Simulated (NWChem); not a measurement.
# C5H6 (2-methyl-1-buten-3-yne) at B3LYP/6-31G(d) (density fitting, spherical functions)

What is the vertical ionisation energy of C5H6 (2-methyl-1-buten-3-yne) at B3LYP/6-31G* (density fitting, spherical functions)? 

Program for the calculation: NWChem 7.3.0.

**What was measured.**

From NIST CCCBDB, for the gas: dipole moment 0.51 D.

The runs below are set against these values where they give the same quantity.

## (1) The system as given

C5H6 has 11 atoms, charge 0, and is taken as a singlet. SMILES: `C#CC(=C)C`. Geometry: relaxed at PBE0-D4/def2-TZVP.

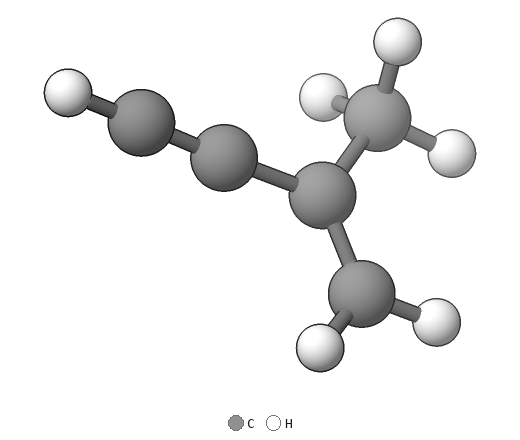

Viewed from a chosen angle; carbon grey, hydrogen white.

## (2) A single-point energy at B3LYP/6-31G(d) (density fitting, spherical functions)

m1.nw reads:

```
START m1
TITLE "C5H6 B3LYP"
memory 2200 mb
GEOMETRY noautosym nocenter noautoz
 C     -1.345100     1.765600     1.023600
 C     -0.786700     0.836000     0.502900
 C     -0.073000    -0.237900    -0.105500
 C     -0.718400    -1.309500    -0.570900
 C      1.416500    -0.080200    -0.182900
 H     -1.852900     2.580700     1.482100
 H     -0.174900    -2.125300    -1.033200
 H     -1.795300    -1.393800    -0.500600
 H      1.842600     0.040200     0.816500
 H      1.678700     0.815000    -0.752400
 H      1.874100    -0.947800    -0.659100
END
BASIS spherical bse
 * library 6-31G*
END
BASIS "cd basis" spherical
 * library "dgauss a2 dft coulomb fitting"
END
DFT
 xc b3lyp
 mult 1
 grid fine
 convergence energy 1e-08
 maxiter 100
 mulliken
 noprint "final vectors analysis"
END
TASK dft energy
```

Command:

```console
nwchem m1.nw > m1.out
```

Log, cut to the lines that bear on the results:

```text
[...]
          Wavefunction type:  closed shell.
          No. of atoms     :    11
          No. of electrons :    36
[...]
          Charge           :     0
          Spin multiplicity:     1
[...]
          AO basis - number of functions:    82
[...]
              XC Information
              --------------
                         B3LYP Method XC Potential
                     Hartree-Fock (Exact) Exchange  0.200
                        Slater Exchange Functional  0.800 local
                    Becke 1988 Exchange Functional  0.720 non-local
              Lee-Yang-Parr Correlation Functional  0.810
                  VWN I RPA Correlation Functional  0.190 local
[...]
 d= 0,ls=0.0,diis     1   -193.9987743906 -3.37D+02  1.16D-02  4.29D-01     2.5
[...]
 d= 0,ls=0.0,diis    10   -194.0527032432 -9.38D-09  9.77D-07  1.14D-08    19.3
         Total DFT energy =     -194.052703243226
      One electron energy =     -543.576566127355
           Coulomb energy =      235.387308666419
    Exchange-Corr. energy =      -29.340665959922
 Nuclear repulsion energy =      143.477220177633
[...]
      Total Density - Mulliken Population Analysis
     ---------------------------------------------
    Atom       Charge   Shell Charges
 -----------   ------   -------------------------------------------------------
    1 C    6     6.53   2.00  0.68  2.01  0.72  1.10  0.02
    2 C    6     5.67   2.00  0.69  2.03  0.48  0.45  0.03
    3 C    6     5.92   2.00  0.69  2.08  0.42  0.69  0.05
    4 C    6     6.36   2.00  0.69  2.06  0.58  1.00  0.03
    5 C    6     6.50   2.00  0.67  2.14  0.63  1.02  0.04
    6 H    1     0.80   0.51  0.29
    7 H    1     0.86   0.53  0.33
    8 H    1     0.85   0.53  0.32
    9 H    1     0.83   0.52  0.31
   10 H    1     0.83   0.52  0.31
[...]
```

It took 20 s on 1 thread of Intel Xeon Platinum 8375C at 2.90GHz (Ice Lake), shared host; peak memory 0.12 GiB.

## (3) The doublet cation at the same level

sp.nw reads:

```
echo
start sp
title "C5H6"
memory stack 880 mb heap 220 mb global 1100 mb
charge 1
geometry units angstroms noautosym nocenter noautoz
   C     -1.345100     1.765600     1.023600
   C     -0.786700     0.836000     0.502900
   C     -0.073000    -0.237900    -0.105500
   C     -0.718400    -1.309500    -0.570900
   C      1.416500    -0.080200    -0.182900
   H     -1.852900     2.580700     1.482100
   H     -0.174900    -2.125300    -1.033200
   H     -1.795300    -1.393800    -0.500600
   H      1.842600     0.040200     0.816500
   H      1.678700     0.815000    -0.752400
   H      1.874100    -0.947800    -0.659100
end
basis "ao basis" spherical bse
   C library 6-31G*
   H library 6-31G*
end
basis "cd basis" spherical
   C library "dgauss a2 dft coulomb fitting"
   H library "dgauss a2 dft coulomb fitting"
end
dft
   xc b3lyp
   mult 2
   grid fine
   convergence energy 1e-08
   iterations 100
   mulliken
   print low
end
task dft
```

Command:

```console
nwchem sp.nw > sp.out
```

Log, cut to the lines that bear on the results:

```text
[...]
 d= 0,ls=0.0,diis     1   -193.6548517794 -3.37D+02  7.61D-03  1.63D-01     3.6
[...]
 d= 0,ls=0.0,diis    14   -193.7300096589 -8.41D-09  5.06D-07  7.00D-10    49.1
[...]
         Total DFT energy =     -193.730009658935
      One electron energy =     -534.967883438904
           Coulomb energy =      226.784424161219
    Exchange-Corr. energy =      -29.023770558882
 Nuclear repulsion energy =      143.477220177633
[...]
      Total Density - Mulliken Population Analysis
     ---------------------------------------------
    Atom       Charge   Shell Charges
 -----------   ------   -------------------------------------------------------
    1 C    6     6.29   2.00  0.73  1.94  0.70  0.90  0.03
    2 C    6     5.62   2.00  0.70  2.03  0.45  0.42  0.03
    3 C    6     5.90   2.00  0.71  2.03  0.45  0.67  0.05
    4 C    6     6.22   2.00  0.73  2.01  0.63  0.82  0.03
    5 C    6     6.52   2.00  0.67  2.16  0.66  0.99  0.03
    6 H    1     0.69   0.49  0.19
    7 H    1     0.74   0.52  0.22
    8 H    1     0.74   0.52  0.22
    9 H    1     0.75   0.51  0.24
   10 H    1     0.75   0.51  0.24
[...]
      <S2> =      0.7645 (Exact =     0.7500)
[...]
```

Wall time 50 s (1 thread of Intel Xeon Platinum 8375C at 2.90GHz (Ice Lake), shared host); peak memory 0.12 GiB.

## (4) Outcome

At B3LYP/6-31G* (density fitting, spherical functions):

```
                                          quantity          value
                        singlet C5H6: total energy  -194.05270 Eh
                       singlet C5H6: dipole moment         0.42 D
                      doublet cation: total energy  -193.73001 Eh
                              doublet cation: ⟨S²⟩          0.764
vertical ionisation energy (to the doublet cation)       8.781 eV
```

The vertical ionisation energy comes to 8.78 eV (847 kJ/mol). At B3LYP/6-31G*: The measured dipole moment is 0.51 D (NIST CCCBDB); the computed value is 0.09 D (17 %) too low. Mulliken charges (doublet cation) run from -0.52 on C5 to +0.38 on C2.
